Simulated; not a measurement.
# How the magnetic order of MnGa₄ melts

MnGa₄ in the cubic space group Im3̄m; a = 5.544 Å. Classical Heisenberg spins (768 of them), simulated by Monte Carlo with exchange couplings computed with PBEsol.

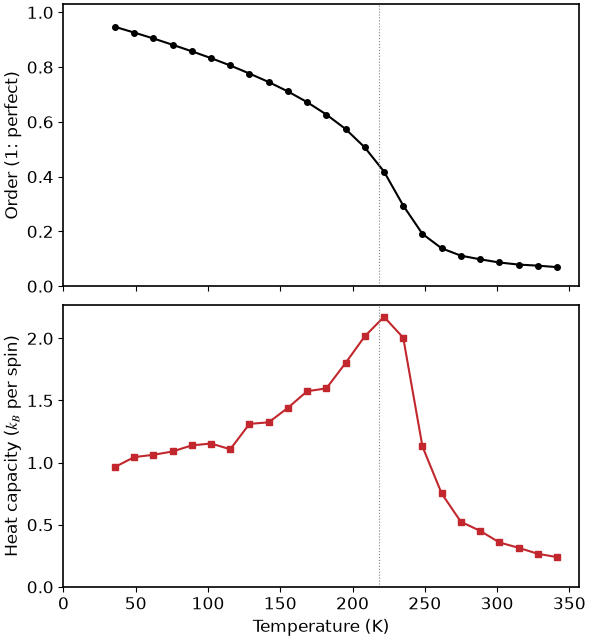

The heat capacity peaks near 219 K, where the antiferromagnetic order breaks down; the grid of temperatures makes this uncertain by some 13 K. Mean-field theory with the same couplings puts the transition at 296 K, about 40 % higher, because it leaves out the fluctuations of neighbouring spins. Couplings and temperature belong to the order that was computed; the real material may order differently. Above the peak a little order remains because the simulated piece of crystal is finite, and the scatter of the points is statistical. Towards low temperature the heat capacity tends to one k_B per spin, not to zero: the spins are classical vectors.

The run (SCF, exchange couplings and bands, from a saved state, PBEsol, spin-polarised, MnGa4, 10 atoms, k-mesh 5×10×10, cutoff 420 eV) took 14 min on 8 threads of Arm Neoverse V2, shared host. The earlier runs whose files it reads are not counted.
